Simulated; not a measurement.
# Preparing La2O3 (P-3m1) as a host crystal, part 3 of 3

Aim: the runs on the perfect crystal La2O3 (P-3m1) that a defect calculation needs first.

Plane-wave PAW DFT, PBE; single point of the host's primitive cell on a dense mesh; PAW set soft_1 (the session's first sound run).

So far: The starting structure; Primitive cell on a dense mesh; Self-consistent run; Defect free supercell relaxed from its symmetric sites.

### Step 5. Defect free supercell relaxed from displaced atoms

This step: plane-wave PAW DFT, PBE; relaxation of the defect-free supercell from random displacements, a test of the host's stability; PAW set soft_1.

Contents of pristine.rattled/input.yaml:

```yaml
crystal:
  lattice:
    - [11.8217180469, -8.68e-08, 0.0]
    - [-5.9108589483, 10.2379081884, 0.0]
    - [0.0, 0.0, 12.3757190073]
  atoms:
    - { symbol: La, position: [0.2222222222, 0.1111111111, 0.376314606] }
    - { symbol: La, position: [0.1111111111, 0.2222222222, 0.123685394] }
    - { symbol: O, position: [0.2222222222, 0.1111111111, 0.1773438636] }
    - { symbol: O, position: [0.1111111111, 0.2222222222, 0.3226561364] }
    - { symbol: O, position: [0.0, 0.0, 0.0] }
    - { symbol: La, position: [0.2222222222, 0.1111111111, 0.876314606] }
    - { symbol: La, position: [0.1111111111, 0.2222222222, 0.623685394] }
    - { symbol: O, position: [0.2222222222, 0.1111111111, 0.6773438636] }
    - { symbol: O, position: [0.1111111111, 0.2222222222, 0.8226561364] }
    - { symbol: O, position: [0.0, 0.0, 0.5] }
    - { symbol: La, position: [0.2222222222, 0.4444444444, 0.376314606] }
    - { symbol: La, position: [0.1111111111, 0.5555555556, 0.123685394] }
    - { symbol: O, position: [0.2222222222, 0.4444444444, 0.1773438636] }
    - { symbol: O, position: [0.1111111111, 0.5555555556, 0.3226561364] }
    - { symbol: O, position: [0.0, 0.3333333333, 0.0] }
    - { symbol: La, position: [0.2222222222, 0.4444444444, 0.876314606] }
    - { symbol: La, position: [0.1111111111, 0.5555555556, 0.623685394] }
    - { symbol: O, position: [0.2222222222, 0.4444444444, 0.6773438636] }
    - { symbol: O, position: [0.1111111111, 0.5555555556, 0.8226561364] }
    - { symbol: O, position: [0.0, 0.3333333333, 0.5] }
    - { symbol: La, position: [0.2222222222, 0.7777777778, 0.376314606] }
    - { symbol: La, position: [0.1111111111, 0.8888888889, 0.123685394] }
    - { symbol: O, position: [0.2222222222, 0.7777777778, 0.1773438636] }
    - { symbol: O, position: [0.1111111111, 0.8888888889, 0.3226561364] }
    - { symbol: O, position: [0.0, 0.6666666667, 0.0] }
    - { symbol: La, position: [0.2222222222, 0.7777777778, 0.876314606] }
    - { symbol: La, position: [0.1111111111, 0.8888888889, 0.623685394] }
    - { symbol: O, position: [0.2222222222, 0.7777777778, 0.6773438636] }
    - { symbol: O, position: [0.1111111111, 0.8888888889, 0.8226561364] }
    - { symbol: O, position: [0.0, 0.6666666667, 0.5] }
    - { symbol: La, position: [0.5555555556, 0.1111111111, 0.376314606] }
    - { symbol: La, position: [0.4444444444, 0.2222222222, 0.123685394] }
    - { symbol: O, position: [0.5555555556, 0.1111111111, 0.1773438636] }
    - { symbol: O, position: [0.4444444444, 0.2222222222, 0.3226561364] }
    - { symbol: O, position: [0.3333333333, 0.0, 0.0] }
    - { symbol: La, position: [0.5555555556, 0.1111111111, 0.876314606] }
    - { symbol: La, position: [0.4444444444, 0.2222222222, 0.623685394] }
    - { symbol: O, position: [0.5555555556, 0.1111111111, 0.6773438636] }
    - { symbol: O, position: [0.4444444444, 0.2222222222, 0.8226561364] }
    - { symbol: O, position: [0.3333333333, 0.0, 0.5] }
    - { symbol: La, position: [0.5555555556, 0.4444444444, 0.376314606] }
    - { symbol: La, position: [0.4444444444, 0.5555555556, 0.123685394] }
    - { symbol: O, position: [0.5555555556, 0.4444444444, 0.1773438636] }
    - { symbol: O, position: [0.4444444444, 0.5555555556, 0.3226561364] }
    - { symbol: O, position: [0.3333333333, 0.3333333333, 0.0] }
    - { symbol: La, position: [0.5555555556, 0.4444444444, 0.876314606] }
    - { symbol: La, position: [0.4444444444, 0.5555555556, 0.623685394] }
    - { symbol: O, position: [0.5555555556, 0.4444444444, 0.6773438636] }
    - { symbol: O, position: [0.4444444444, 0.5555555556, 0.8226561364] }
    - { symbol: O, position: [0.3333333333, 0.3333333333, 0.5] }
    - { symbol: La, position: [0.5555555556, 0.7777777778, 0.376314606] }
    - { symbol: La, position: [0.4444444444, 0.8888888889, 0.123685394] }
    - { symbol: O, position: [0.5555555556, 0.7777777778, 0.1773438636] }
    - { symbol: O, position: [0.4444444444, 0.8888888889, 0.3226561364] }
    - { symbol: O, position: [0.3333333333, 0.6666666667, 0.0] }
    - { symbol: La, position: [0.5555555556, 0.7777777778, 0.876314606] }
    - { symbol: La, position: [0.4444444444, 0.8888888889, 0.623685394] }
    - { symbol: O, position: [0.5555555556, 0.7777777778, 0.6773438636] }
    - { symbol: O, position: [0.4444444444, 0.8888888889, 0.8226561364] }
    - { symbol: O, position: [0.3333333333, 0.6666666667, 0.5] }
    - { symbol: La, position: [0.8888888889, 0.1111111111, 0.376314606] }
    - { symbol: La, position: [0.7777777778, 0.2222222222, 0.123685394] }
    - { symbol: O, position: [0.8888888889, 0.1111111111, 0.1773438636] }
    - { symbol: O, position: [0.7777777778, 0.2222222222, 0.3226561364] }
    - { symbol: O, position: [0.6666666667, 0.0, 0.0] }
    - { symbol: La, position: [0.8888888889, 0.1111111111, 0.876314606] }
    - { symbol: La, position: [0.7777777778, 0.2222222222, 0.623685394] }
    - { symbol: O, position: [0.8888888889, 0.1111111111, 0.6773438636] }
    - { symbol: O, position: [0.7777777778, 0.2222222222, 0.8226561364] }
    - { symbol: O, position: [0.6666666667, 0.0, 0.5] }
    - { symbol: La, position: [0.8888888889, 0.4444444444, 0.376314606] }
    - { symbol: La, position: [0.7777777778, 0.5555555556, 0.123685394] }
    - { symbol: O, position: [0.8888888889, 0.4444444444, 0.1773438636] }
    - { symbol: O, position: [0.7777777778, 0.5555555556, 0.3226561364] }
    - { symbol: O, position: [0.6666666667, 0.3333333333, 0.0] }
    - { symbol: La, position: [0.8888888889, 0.4444444444, 0.876314606] }
    - { symbol: La, position: [0.7777777778, 0.5555555556, 0.623685394] }
    - { symbol: O, position: [0.8888888889, 0.4444444444, 0.6773438636] }
    - { symbol: O, position: [0.7777777778, 0.5555555556, 0.8226561364] }
    - { symbol: O, position: [0.6666666667, 0.3333333333, 0.5] }
    - { symbol: La, position: [0.8888888889, 0.7777777778, 0.376314606] }
    - { symbol: La, position: [0.7777777778, 0.8888888889, 0.123685394] }
    - { symbol: O, position: [0.8888888889, 0.7777777778, 0.1773438636] }
    - { symbol: O, position: [0.7777777778, 0.8888888889, 0.3226561364] }
    - { symbol: O, position: [0.6666666667, 0.6666666667, 0.0] }
    - { symbol: La, position: [0.8888888889, 0.7777777778, 0.876314606] }
    - { symbol: La, position: [0.7777777778, 0.8888888889, 0.623685394] }
    - { symbol: O, position: [0.8888888889, 0.7777777778, 0.6773438636] }
    - { symbol: O, position: [0.7777777778, 0.8888888889, 0.8226561364] }
    - { symbol: O, position: [0.6666666667, 0.6666666667, 0.5] }
basis:
  ecutwfc: 420
  xc_grid: 2
hamiltonian:
  xc: pbe
  pseudopotentials: { kind: paw, paw: { folder: soft_1 } }
kpoints:
  mp_grid: { grid: [1, 1, 1] }
scf:
  occupations: { method: fermi_dirac, width: 0.01 }
  max_iter: 80
output:
  forces: true
relax:
  f_tol: 0.01
  max_steps: 120
  random_displacement: { amplitude: 0.08, seed: 3666 }
checkpoint:
  write: "../pristine.rattled.run"
  compress: false
  write_wavefunctions: false
  write_every: 100000
```

On the command line:

```sh
$ dft run input.yaml --threads 4 --pin off --max-ram 7536MiB --backend cpu --events-out ev --progress --plain --runs-dir out
```

Numbers of over 12 decimals in the logs are rounded to 6 here.

The program printed:

```text
[...]
Crystal: 90 atoms, lattice volume = 1497.829 Å³
Basis set: ecut = 420 eV, 29333 PW (Γ), exchange–correlation on 160×160×180 points (8 copies of the dense FFT grid, shifted against one another)
Bands: 450, of which v1, the nominal top of the filled ones, is band 360 counted from 1 (359 counted from 0)
Symmetry: 1 space group operations
k-points: 1
[...]
SCF iter   1: F=—  HF=-255829.704282 eV  |F-HF|=—  |Δ(HF+E_count)|=         —  Δρ=6.24e-2  dr2=5.61e1  ethr=3.10e-3  ⟨swp⟩=5.0  Hψ=1900  notcnv=0
[...]
SCF iter  11: F=-255822.484102 eV  HF=-255822.484102 eV  |F-HF|=4.94e-8  |Δ(HF+E_count)|=   4.36e-6  Δρ=9.47e-6  dr2=1.49e-6  ethr=3.47e-10  ⟨swp⟩=3.0  Hψ=1558  notcnv=0
SCF 1 converged in 11 iterations: F = -255822.484102 eV  dr2 = 1.49e-6
[...]
relax step   1: F+E_penalty+E_count = -255822.48410245 eV  Δ(F+E_penalty+E_count) = +0.000e0 eV  max|allowed force component| = 1.612e0 eV/Å  Δτ_max = 0.0000 Å  (11 SCF iters, dr2 threshold 2.50e-6 eV, accepted)
[...]
relax step   2: F+E_penalty+E_count = -255821.86129384 eV  Δ(F+E_penalty+E_count) = +6.228e-1 eV  max|allowed force component| = 2.568e0 eV/Å  Δτ_max = 0.1948 Å  (8 SCF iters, dr2 threshold 1.00e-4 eV, rejected (line search))
relax step   3: F+E_penalty+E_count = -255824.98114192 eV  Δ(F+E_penalty+E_count) = -2.497e0 eV  max|allowed force component| = 2.514e-2 eV/Å  Δτ_max = 0.0923 Å  (11 SCF iters, accepted)
SCF iter   1: F=—  HF=-255824.983939 eV  |F-HF|=—  |Δ(HF+E_count)|=         —  Δρ=8.41e-4  dr2=6.22e-3  ethr=2.66e-5  ⟨swp⟩=3.0  Hψ=823  notcnv=0  defer=82
[...]
SCF iter   7: F=-255824.983799 eV  HF=-255824.983799 eV  |F-HF|=5.61e-8  |Δ(HF+E_count)|=   4.63e-7  Δρ=1.88e-6  dr2=4.66e-8  ethr=1.39e-11  ⟨swp⟩=3.0  Hψ=1826  notcnv=0
SCF 4 converged in 7 iterations: F = -255824.983799 eV  dr2 = 4.66e-8
relax step   4: F+E_penalty+E_count = -255824.98379911 eV  Δ(F+E_penalty+E_count) = -2.657e-3 eV  max|allowed force component| = 1.798e-3 eV/Å  Δτ_max = 0.0247 Å  (7 SCF iters, accepted)
SCF converged after 7 iterations
Free energy (F): -255824.983799 eV
[...]
Internal energy: -255824.983799 eV  (E = F + TS)
E sigma→0 (E₀):  -255824.983799 eV
Fermi energy:    11.303491 eV
[...]
--- Forces (eV/Å), atoms counted from 1 ---
  atom   1  La    -0.00011452    -0.00047403     0.00048430
  atom   2  La    -0.00019155    -0.00011721    -0.00043030
  atom   3  O      0.00051173    -0.00042726     0.00099205
  atom   4  O     -0.00002669     0.00044398     0.00000885
  atom   5  O      0.00041071    -0.00081010     0.00013077
  atom   6  La    -0.00008298     0.00027380     0.00020583
  atom   7  La    -0.00017147    -0.00009489    -0.00100877
  atom   8  O      0.00021442     0.00039123    -0.00053075
  atom   9  O      0.00065631    -0.00005031    -0.00014836
  atom  10  O     -0.00023631     0.00028571     0.00058468
  atom  11  La     0.00037107     0.00044565     0.00081248
  atom  12  La    -0.00022515     0.00008052     0.00008891
  atom  13  O     -0.00019068    -0.00013598    -0.00068692
  atom  14  O     -0.00005006     0.00039945    -0.00113940
  atom  15  O      0.00031930    -0.00086004     0.00016055
  atom  16  La    -0.00004701     0.00063148     0.00037468
  atom  17  La    -0.00051082     0.00014734    -0.00048763
  atom  18  O     -0.00028968     0.00074459     0.00047048
  atom  19  O     -0.00036046     0.00025905     0.00122811
  atom  20  O      0.00067124     0.00108753    -0.00019468
  atom  21  La     0.00037684     0.00048838     0.00026366
  atom  22  La    -0.00041580    -0.00014735    -0.00040083
  atom  23  O      0.00021976    -0.00006356    -0.00032491
  atom  24  O      0.00036062    -0.00064008     0.00079560
  atom  25  O     -0.00130804     0.00179801    -0.00059896
  atom  26  La     0.00003531     0.00033822     0.00095387
  atom  27  La    -0.00011622    -0.00015110    -0.00039775
  atom  28  O     -0.00001785    -0.00010318     0.00060146
  atom  29  O     -0.00009091     0.00024662    -0.00124263
  atom  30  O      0.00039207    -0.00096421     0.00076561
  atom  31  La     0.00037046    -0.00013678     0.00043725
  atom  32  La    -0.00055601    -0.00004917    -0.00033814
  atom  33  O      0.00018504     0.00031544    -0.00032025
  atom  34  O     -0.00020712    -0.00024799     0.00059750
  atom  35  O     -0.00041483     0.00076241    -0.00050496
  atom  36  La    -0.00010035     0.00051291     0.00066479
  atom  37  La    -0.00000595     0.00037556    -0.00085235
  atom  38  O      0.00009951     0.00023973     0.00014744
  atom  39  O     -0.00003694    -0.00063450    -0.00102194
  atom  40  O      0.00100099    -0.00115721     0.00065415
[...]
atom  79  O      0.00039129    -0.00012662    -0.00094082
  atom  80  O      0.00046040    -0.00031658     0.00132741
  atom  81  La    -0.00041064    -0.00024415     0.00031964
  atom  82  La    -0.00015161    -0.00064014    -0.00035253
  atom  83  O      0.00005068    -0.00028775     0.00100046
  atom  84  O     -0.00005248    -0.00011623     0.00005366
  atom  85  O      0.00165570     0.00004460     0.00047789
  atom  86  La     0.00026977    -0.00037314     0.00030967
  atom  87  La     0.00041552    -0.00027402    -0.00083979
  atom  88  O      0.00085936     0.00003485    -0.00092495
  atom  89  O      0.00031867    -0.00028163     0.00019791
  atom  90  O     -0.00116847     0.00023323    -0.00004747
  max |Σ_I F_I| component: 1.24e-5 eV/Å
--- Relaxed structure (4 steps of the walk, 3 accepted, 0 SCFs on fresh bases) ---
  F+E_penalty+E_count = -255824.98379911 eV   max|allowed force component| = 1.798e-3 eV/Å
  atoms:
    - { symbol: La, position: [0.222098, 0.110978, 0.375666] }
    - { symbol: La, position: [0.110942, 0.222106, 0.123162] }
    - { symbol: O, position: [0.222065, 0.110994, 0.176466] }
    - { symbol: O, position: [0.110935, 0.222055, 0.322251] }
    - { symbol: O, position: [-0.000211, -7.31201165584214e-5, -0.000634] }
    - { symbol: La, position: [0.221997, 0.110944, 0.875741] }
    - { symbol: La, position: [0.110914, 0.222019, 0.623170] }
    - { symbol: O, position: [0.222015, 0.110925, 0.676733] }
    - { symbol: O, position: [0.110915, 0.222072, 0.822280] }
    - { symbol: O, position: [-0.000148, -0.000209, 0.499476] }
    - { symbol: La, position: [0.222039, 0.444275, 0.375703] }
    - { symbol: La, position: [0.110894, 0.555395, 0.123187] }
    - { symbol: O, position: [0.222048, 0.444315, 0.176668] }
    - { symbol: O, position: [0.110913, 0.555387, 0.322398] }
    - { symbol: O, position: [-0.000136, 0.333336, -0.000599] }
    - { symbol: La, position: [0.222035, 0.444280, 0.875680] }
    - { symbol: La, position: [0.110973, 0.555398, 0.623119] }
    - { symbol: O, position: [0.222026, 0.444233, 0.676523] }
    - { symbol: O, position: [0.110959, 0.555395, 0.822107] }
    - { symbol: O, position: [-0.000278, 0.333021, 0.499443] }
    - { symbol: La, position: [0.221985, 0.777638, 0.375723] }
    - { symbol: La, position: [0.110979, 0.888742, 0.123134] }
    - { symbol: O, position: [0.222023, 0.777603, 0.176685] }
    - { symbol: O, position: [0.110937, 0.888782, 0.322143] }
    - { symbol: O, position: [-9.969277692184475e-5, 0.666270, -0.000519] }
    - { symbol: La, position: [0.222066, 0.777581, 0.875672] }
    - { symbol: La, position: [0.110894, 0.888742, 0.623189] }
    - { symbol: O, position: [0.222050, 0.777647, 0.676517] }
    - { symbol: O, position: [0.110915, 0.888692, 0.822383] }
    - { symbol: O, position: [-0.000214, 0.666722, 0.499372] }
    - { symbol: La, position: [0.555344, 0.110987, 0.375718] }
    - { symbol: La, position: [0.444333, 0.222093, 0.123129] }
    - { symbol: O, position: [0.555346, 0.110922, 0.176658] }
    - { symbol: O, position: [0.444284, 0.222098, 0.322146] }
    - { symbol: O, position: [0.333205, -0.000295, -0.000513] }
    - { symbol: La, position: [0.555379, 0.110922, 0.875678] }
    - { symbol: La, position: [0.444205, 0.222064, 0.623200] }
    - { symbol: O, position: [0.555360, 0.110964, 0.676545] }
    - { symbol: O, position: [0.444265, 0.222078, 0.822381] }
    - { symbol: O, position: [0.333066, 1.1383589632571778e-5, 0.499361] }
    - { symbol: La, position: [0.555446, 0.444277, 0.375692] }
    - { symbol: La, position: [0.444265, 0.555405, 0.123183] }
    - { symbol: O, position: [0.555407, 0.444325, 0.176548] }
    - { symbol: O, position: [0.444289, 0.555393, 0.322330] }
    - { symbol: O, position: [0.333159, 0.333366, -0.000595] }
    - { symbol: La, position: [0.555336, 0.444347, 0.875709] }
    - { symbol: La, position: [0.444256, 0.555392, 0.623131] }
    - { symbol: O, position: [0.555381, 0.444288, 0.676639] }
    - { symbol: O, position: [0.444223, 0.555407, 0.822171] }
    - { symbol: O, position: [0.333164, 0.333008, 0.499468] }
    - { symbol: La, position: [0.555382, 0.777631, 0.375702] }
    - { symbol: La, position: [0.444215, 0.888730, 0.123195] }
    - { symbol: O, position: [0.555354, 0.777638, 0.176638] }
    - { symbol: O, position: [0.444241, 0.888722, 0.322372] }
    - { symbol: O, position: [0.333101, 0.666544, -0.000604] }
    - { symbol: La, position: [0.555365, 0.777601, 0.875690] }
    - { symbol: La, position: [0.444294, 0.888718, 0.623144] }
    - { symbol: O, position: [0.555390, 0.777607, 0.676555] }
    - { symbol: O, position: [0.444281, 0.888731, 0.822173] }
    - { symbol: O, position: [0.333192, 0.666474, 0.499493] }
    - { symbol: La, position: [0.888709, 0.110968, 0.375689] }
    - { symbol: La, position: [0.777546, 0.222076, 0.123168] }
    - { symbol: O, position: [0.888712, 0.110985, 0.176573] }
    - { symbol: O, position: [0.777564, 0.222032, 0.322294] }
    - { symbol: O, position: [0.666457, -0.000114, -0.000581] }
    - { symbol: La, position: [0.888695, 0.110958, 0.875711] }
    - { symbol: La, position: [0.777623, 0.222056, 0.623155] }
    - { symbol: O, position: [0.888709, 0.110947, 0.676636] }
    - { symbol: O, position: [0.777594, 0.222087, 0.822221] }
    - { symbol: O, position: [0.666560, -0.000181, 0.499479] }
    - { symbol: La, position: [0.888650, 0.444260, 0.375730] }
    - { symbol: La, position: [0.777630, 0.555337, 0.123136] }
    - { symbol: O, position: [0.888705, 0.444257, 0.176708] }
    - { symbol: O, position: [0.777630, 0.555427, 0.322173] }
    - { symbol: O, position: [0.666560, 0.333117, -0.000418] }
    - { symbol: La, position: [0.888776, 0.444316, 0.875661] }
    - { symbol: La, position: [0.777591, 0.555474, 0.623199] }
    - { symbol: O, position: [0.888708, 0.444320, 0.676494] }
    - { symbol: O, position: [0.777593, 0.555410, 0.822356] }
    - { symbol: O, position: [0.666413, 0.333235, 0.499285] }
    - { symbol: La, position: [0.888741, 0.777623, 0.375653] }
    - { symbol: La, position: [0.777581, 0.888762, 0.123160] }
    - { symbol: O, position: [0.888709, 0.777622, 0.176438] }
    - { symbol: O, position: [0.777611, 0.888735, 0.322235] }
    - { symbol: O, position: [0.666288, 0.666522, -0.000664] }
    - { symbol: La, position: [0.888673, 0.777658, 0.875735] }
    - { symbol: La, position: [0.777606, 0.888746, 0.623159] }
    - { symbol: O, position: [0.888700, 0.777644, 0.676735] }
    - { symbol: O, position: [0.777577, 0.888752, 0.822274] }
    - { symbol: O, position: [0.666645, 0.666496, 0.499466] }
```

Elapsed: 76 s, on 4 threads of Arm Neoverse V2, shared host; peak memory 2.4 GiB.

The steps of the relaxation:

```csv
step,energy less that of the first step (eV),largest force component (eV/Å)
1,0.0000,1.6116
2,0.6228,2.5681
3,-2.4970,0.0251
4,-2.4997,0.0018
```

Relaxation step 2 was tried and not accepted.

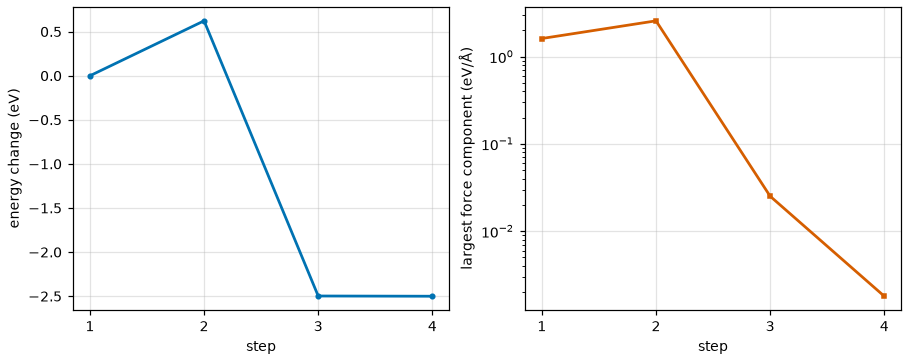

Energy and largest force along the relaxation.

The relaxation ends 28 meV an atom lower than the displaced start, with a largest force component of 0.0018 eV/Å.

### Step 6. Results

| Property | Result |
| --- | --- |
| supercell relaxed in its symmetry less the displaced and relaxed one | 0.000 eV |
| energy an atom at the zone centre alone less that on the dense mesh | 0.000 eV |

In words: Step 5: The energy fell by 2.500 eV from the randomly displaced start; the atoms end within 0.005 Å of the sites as typed, once the mean shift is taken out. The displaced cell ends within 0.01 eV of the symmetric one relaxed in its symmetry, so no lower structure shows in this supercell. All at zero temperature.

[Logs are printed without paths, hosts, clocks, repeated set-up lines and the standing remarks that a program may print on its own settings, such as how far it seeks lower states.]

[Hosts, paths, dates, database ids (printed as entryN), source tags and the programs' standing remarks are cut or masked in the printed files.]

[Runs of the host that timed out are not shown.]

[For some hosts the program warned that the k-mesh of the response run may be too coarse for force constants and the static dielectric constant; such warnings are not always shown.]
